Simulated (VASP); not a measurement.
C: geometry relaxation (part 1 of 3)

- system: C (P6₃/mmc, 4 atoms in the cell)
- method: Kohn-Sham DFT of a periodic cell, PBE, VASP PAW PBE potentials, recommended, no spin polarisation (VASP 6.6.1)

The structure derives from an entry of the Crystallography Open Database.

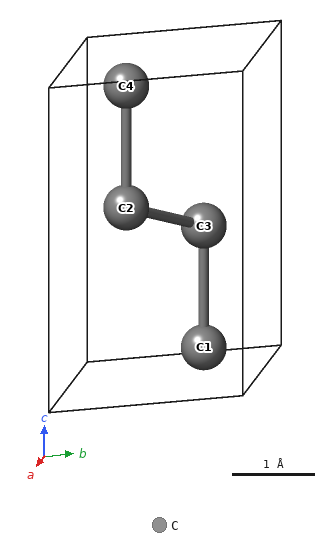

*The structure as given in the input (ball-and-stick view of the cell of the calculation, seen slightly off an axis; atoms are numbered from 1 in the order of the input).*

**INCAR**
```
SYSTEM = C
ALGO = Fast ; EDIFF = 1E-6
EDIFFG = -0.005 ; ENCUT = 600
GGA = PE ; IBRION = 2
ISIF = 3 ; ISMEAR = 0
LASPH = .TRUE. ; LCHARG = .FALSE.
LREAL = .FALSE. ; LWAVE = .FALSE.
NELM = 100 ; NSW = 100
PREC = Accurate ; SIGMA = 0.02
```

**KPOINTS**
```
k-points
0
G
  12 12 6
  0 0 0
```

**POSCAR**
```
C
1.0
    2.5220988435      0.0000000000      0.0000000000
   -1.2610494217      2.1842016693      0.0000000000
    0.0000000000      0.0000000000      4.1186000000
C
4
Direct
    0.3333333333      0.6666666667      0.0625000000
    0.6666666667      0.3333333333      0.5625000000
    0.3333333333      0.6666666667      0.4375000000
    0.6666666667      0.3333333333      0.9375000000
```

Run as:
```bash
cat potpaw_PBE.64/C/POTCAR > POTCAR
mpirun -np 1 vasp_std > vasp.out
```

**OSZICAR**
```
N       E                     dE             d eps       ncg     rms          rms(c)
DAV:   1     0.379069109515E+02    0.37907E+02   -0.95397E+03  1824   0.145E+03
DAV:   2    -0.349463402066E+02   -0.72853E+02   -0.66845E+02  2632   0.231E+02
DAV:   3    -0.375228555872E+02   -0.25765E+01   -0.25587E+01  2392   0.408E+01
DAV:   4    -0.375465080516E+02   -0.23652E-01   -0.23623E-01  2248   0.432E+00
DAV:   5    -0.375469494883E+02   -0.44144E-03   -0.44127E-03  2384   0.528E-01    0.781E+00
RMM:   6    -0.365775442825E+02    0.96941E+00   -0.59314E-01  1824   0.633E+00    0.463E+00
RMM:   7    -0.362504059226E+02    0.32714E+00   -0.96469E-01  1824   0.854E+00    0.990E-01
RMM:   8    -0.362574415085E+02   -0.70356E-02   -0.55789E-02  1825   0.249E+00    0.179E-01
RMM:   9    -0.362580067639E+02   -0.56526E-03   -0.11578E-02  1838   0.101E+00    0.931E-02
RMM:  10    -0.362580938501E+02   -0.87086E-04   -0.16749E-03  1835   0.388E-01    0.221E-02
RMM:  11    -0.362581370598E+02   -0.43210E-04   -0.39396E-04  1853   0.165E-01    0.626E-03
RMM:  12    -0.362581424709E+02   -0.54111E-05   -0.52520E-05  1816   0.626E-02    0.114E-02
RMM:  13    -0.362581448966E+02   -0.24257E-05   -0.13737E-05  1606   0.258E-02    0.120E-03
RMM:  14    -0.362581449261E+02   -0.29580E-07   -0.18950E-06  1291   0.104E-02
   1 F= -.36258145E+02 E0= -.36258145E+02  d E =-.362581E+02
       N       E                     dE             d eps       ncg     rms          rms(c)
DAV:   1    -0.363106650703E+02   -0.52520E-01   -0.41877E+00  2128   0.197E+01    0.138E+00
RMM:   2    -0.362692333835E+02    0.41432E-01   -0.10790E-01  1824   0.313E+00    0.805E-01
RMM:   3    -0.362477631785E+02    0.21470E-01   -0.52443E-02  1824   0.196E+00    0.775E-02
RMM:   4    -0.362479544809E+02   -0.19130E-03   -0.28476E-03  1826   0.588E-01    0.539E-02
RMM:   5    -0.362479495625E+02    0.49185E-05   -0.42647E-04  1832   0.206E-01    0.291E-02
RMM:   6    -0.362479377766E+02    0.11786E-04   -0.95154E-05  1838   0.850E-02    0.315E-03
RMM:   7    -0.362479397925E+02   -0.20159E-05   -0.19065E-05  1778   0.359E-02    0.178E-03
RMM:   8    -0.362479400816E+02   -0.28910E-06   -0.35869E-06  1444   0.149E-02
   2 F= -.36247940E+02 E0= -.36247940E+02  d E =0.102048E-01
       N       E                     dE             d eps       ncg     rms          rms(c)
DAV:   1    -0.362997297732E+02   -0.51790E-01   -0.12436E+00  1980   0.108E+01    0.754E-01
RMM:   2    -0.362879159932E+02    0.11814E-01   -0.29816E-02  1824   0.166E+00    0.436E-01
RMM:   3    -0.362818088758E+02    0.61071E-02   -0.14742E-02  1824   0.105E+00    0.412E-02
RMM:   4    -0.362818607822E+02   -0.51906E-04   -0.77858E-04  1827   0.309E-01    0.286E-02
RMM:   5    -0.362818588825E+02    0.18998E-05   -0.11057E-04  1829   0.108E-01    0.162E-02
RMM:   6    -0.362818545511E+02    0.43314E-05   -0.27535E-05  1833   0.456E-02    0.203E-03
RMM:   7    -0.362818549873E+02   -0.43626E-06   -0.51937E-06  1526   0.189E-02
   3 F= -.36281855E+02 E0= -.36281855E+02  d E =-.237101E-01
       N       E                     dE             d eps       ncg     rms          rms(c)
DAV:   1    -0.362818602883E+02   -0.57372E-05   -0.34359E-04  2220   0.180E-01    0.127E-02
RMM:   2    -0.362818570634E+02    0.32248E-05   -0.89547E-06  1724   0.288E-02    0.733E-03
RMM:   3    -0.362818554334E+02    0.16301E-05   -0.42299E-06  1686   0.178E-02    0.699E-04
RMM:   4    -0.362818554555E+02   -0.22114E-07   -0.25965E-07  1092   0.543E-03
   4 F= -.36281855E+02 E0= -.36281855E+02  d E =-.237105E-01
       N       E                     dE             d eps       ncg     rms          rms(c)
DAV:   1    -0.362818704303E+02   -0.14997E-04   -0.12987E-03  2040   0.369E-01    0.271E-02
RMM:   2    -0.362818605841E+02    0.98461E-05   -0.15056E-05  1822   0.375E-02    0.153E-02
RMM:   3    -0.362818568455E+02    0.37386E-05   -0.10474E-05  1824   0.280E-02    0.143E-03
RMM:   4    -0.362818569835E+02   -0.13799E-06   -0.78909E-07  1179   0.971E-03
   5 F= -.36281857E+02 E0= -.36281857E+02  d E =-.152806E-05
       N       E                     dE             d eps       ncg     rms          rms(c)
DAV:   1    -0.362818745141E+02   -0.17669E-04   -0.32330E-04  1996   0.184E-01    0.135E-02
RMM:   2    -0.362818718004E+02    0.27137E-05   -0.35760E-06  1404   0.183E-02    0.760E-03
RMM:   3    -0.362818703859E+02    0.14146E-05   -0.24621E-06  1265   0.136E-02    0.741E-04
RMM:   4    -0.362818703789E+02    0.69872E-08   -0.16744E-07   975   0.453E-03
   6 F= -.36281870E+02 E0= -.36281870E+02  d E =-.149234E-04
       N       E                     dE             d eps       ncg     rms          rms(c)
DAV:   1    -0.362818748121E+02   -0.44263E-05   -0.33111E-04  2144   0.172E-01    0.111E-02
RMM:   2    -0.362818724151E+02    0.23970E-05   -0.77747E-06  1657   0.273E-02    0.646E-03
RMM:   3    -0.362818710518E+02    0.13633E-05   -0.33679E-06  1543   0.158E-02    0.712E-04
RMM:   4    -0.362818710594E+02   -0.75958E-08   -0.19321E-07  1059   0.469E-03
   7 F= -.36281871E+02 E0= -.36281871E+02  d E =-.680510E-06
```

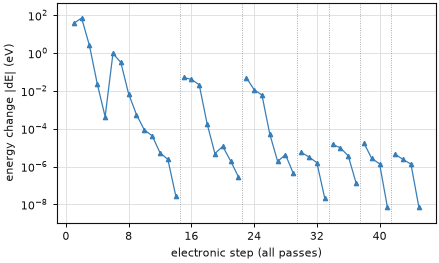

*Convergence of the self-consistent field: energy change |dE| against the electronic step. Each stretch between dotted lines is the SCF of one geometry step of a relaxation.*

The 7 ionic steps take 4 to 14 electronic steps each. The density is held fixed in the first few steps, and dE rises again when its update begins.

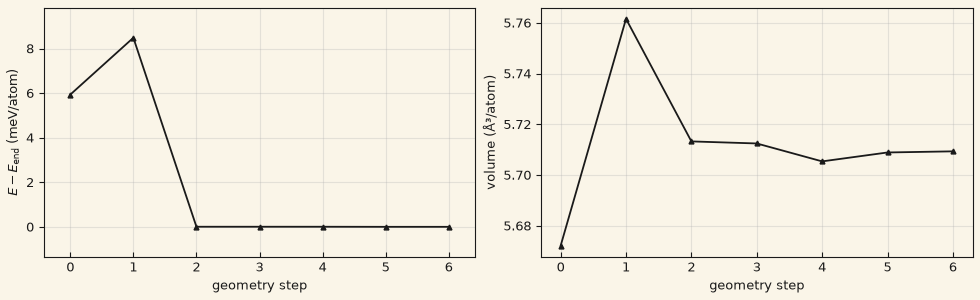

*Progress of the relaxation, step by step (steps are counted from 0).*

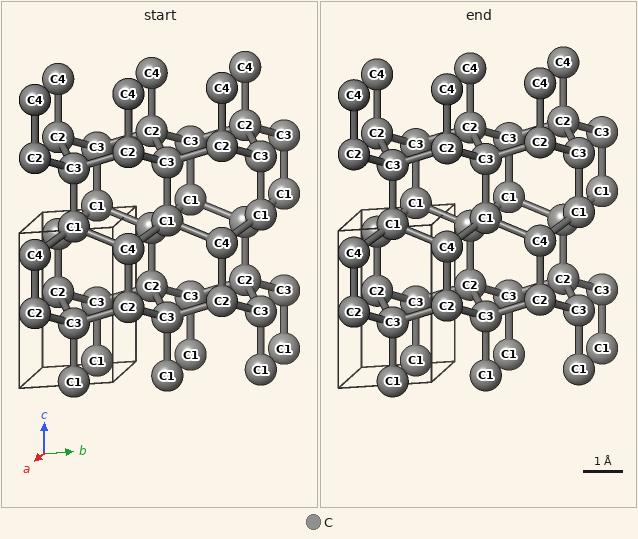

*Before (left) and after (right) the relaxation, at one scale (ball-and-stick view of the cell of the calculation, repeated 2 × 3 × 2, seen slightly off an axis).*

No atom moves by more than 0.005 Å relative to the cell. Cell: a = b 2.522 → 2.512 Å (−0.4 %), c 4.119 → 4.181 Å (+1.5 %). Volume +0.7 %. Distances before and after: C1–C3 1.544 → 1.566 Å. The space group stays P6_3/mmc (No. 194). The energy falls by 5.9 meV per atom in 6 geometry steps. Largest force component: 0.04 eV/Å at the start, 0.0026 eV/Å at the end. (Atoms are counted from 1 in the order of the input.)

**Parts of OUTCAR**
```
SYSTEM = C
   EDIFF = 1E-6
   EDIFFG = -0.005
   ENCUT = 600
   GGA = PE
   IBRION = 2
   ISIF = 3
   ISMEAR = 0
   LASPH = .TRUE.
   LREAL = .FALSE.
   NELM = 100
   NSW = 100
   PREC = Accurate

 ion  position               nearest neighbor table
   1  0.333  0.667  0.062-   4 1.54   4 1.54   4 1.54   3 1.54
   2  0.667  0.333  0.562-   3 1.54   3 1.54   3 1.54   4 1.54
   3  0.333  0.667  0.438-   2 1.54   2 1.54   2 1.54   1 1.54
   4  0.667  0.333  0.938-   1 1.54   1 1.54   1 1.54   2 1.54

  LATTYP: Found a hexagonal cell.
 ALAT       =     2.5220988435
 C/A-ratio  =     1.6330049913

  Lattice vectors:

 A1 = (   2.5220988435,   0.0000000000,   0.0000000000)
 A2 = (  -1.2610494217,   2.1842016693,   0.0000000000)
 A3 = (   0.0000000000,   0.0000000000,   4.1186000000)

Analysis of symmetry for initial positions (statically):
=====================================================================
 Subroutine PRICEL returns:
 Original cell was already a primitive cell.

 Routine SETGRP: Setting up the symmetry group for a
 hexagonal supercell.

 Subroutine GETGRP returns: Found 24 space group operations
 (whereof 12 operations were pure point group operations)
 out of a pool of 24 trial point group operations.

The static configuration has the point symmetry D_3d.
 The point group associated with its full space group is D_6h.

Analysis of symmetry for dynamics (positions and initial velocities):
=====================================================================
 Subroutine PRICEL returns:
 Original cell was already a primitive cell.

 Routine SETGRP: Setting up the symmetry group for a
 hexagonal supercell.

 Subroutine GETGRP returns: Found 24 space group operations
 (whereof 12 operations were pure point group operations)
 out of a pool of 24 trial point group operations.

The dynamic configuration has the point symmetry D_3d.
 The point group associated with its full space group is D_6h.

 Subroutine INISYM returns: Found 24 space group operations
 (whereof 12 operations are pure point group operations),
 and found     1 'primitive' translations

----------------------------------------------------------------------------------------

                                     Primitive cell

  volume of cell :      22.6884

  direct lattice vectors                    reciprocal lattice vectors
     2.522098843  0.000000000  0.000000000     0.396495166  0.228916591  0.000000000
    -1.261049422  2.184201669  0.000000000     0.000000000  0.457833182  0.000000000
     0.000000000  0.000000000  4.118600000     0.000000000  0.000000000  0.242800952

  length of vectors
     2.522098843  2.522098843  4.118600000     0.457833182  0.457833182  0.242800952

  position of ions in fractional coordinates (direct lattice)
     0.333333333  0.666666667  0.062500000
     0.666666667  0.333333333  0.562500000
     0.333333333  0.666666667  0.437500000
     0.666666667  0.333333333  0.937500000

  ion indices of the primitive-cell ions
   primitive index   ion index
                 1           1
                 2           2
                 3           3
                 4           4

----------------------------------------------------------------------------------------

 KPOINTS: k-points

Automatic generation of k-mesh.
 Grid dimensions read from file:
 generate k-points for:   12   12    6

 Generating k-lattice:

  Cartesian coordinates                     Fractional coordinates (reciprocal lattice)
     0.033041264  0.019076383  0.000000000     0.083333333  0.000000000  0.000000000
     0.000000000  0.038152765  0.000000000     0.000000000  0.083333333  0.000000000
     0.000000000  0.000000000  0.040466825     0.000000000  0.000000000  0.166666667

  Length of vectors
     0.038152765  0.038152765  0.040466825

  Shift w.r.t. Gamma in fractional coordinates (k-lattice)
     0.000000000  0.000000000  0.000000000

 Subroutine IBZKPT returns following result:
 ===========================================

 Found     76 irreducible k-points:

 Following reciprocal coordinates:
            Coordinates               Weight
  0.000000  0.000000  0.000000      1.000000
  0.083333  0.000000  0.000000      6.000000
  0.166667  0.000000  0.000000      6.000000
  0.250000  0.000000  0.000000      6.000000
  0.333333  0.000000  0.000000      6.000000
  0.416667  0.000000  0.000000      6.000000
  0.500000  0.000000  0.000000      3.000000
  0.083333  0.083333  0.000000      6.000000
  0.166667  0.083333  0.000000     12.000000
  0.250000  0.083333  0.000000     12.000000
  0.333333  0.083333  0.000000     12.000000
  0.416667  0.083333  0.000000     12.000000
  0.166667  0.166667  0.000000      6.000000
  0.250000  0.166667  0.000000     12.000000
  0.333333  0.166667  0.000000     12.000000
  0.416667  0.166667  0.000000      6.000000
  0.250000  0.250000  0.000000      6.000000
  0.333333  0.250000  0.000000     12.000000
  0.333333  0.333333  0.000000      2.000000
  0.000000  0.000000  0.166667      2.000000
  0.083333  0.000000  0.166667     12.000000
  0.166667  0.000000  0.166667     12.000000
  0.250000  0.000000  0.166667     12.000000
  0.333333  0.000000  0.166667     12.000000
 [... further k-points ...]
```

The PBE cell relaxation behind this (4 atoms in its input) took 52 s of wall time on one MPI rank of Intel Xeon Platinum 8488C (Sapphire Rapids). The host was shared with other jobs, which can slow a run.
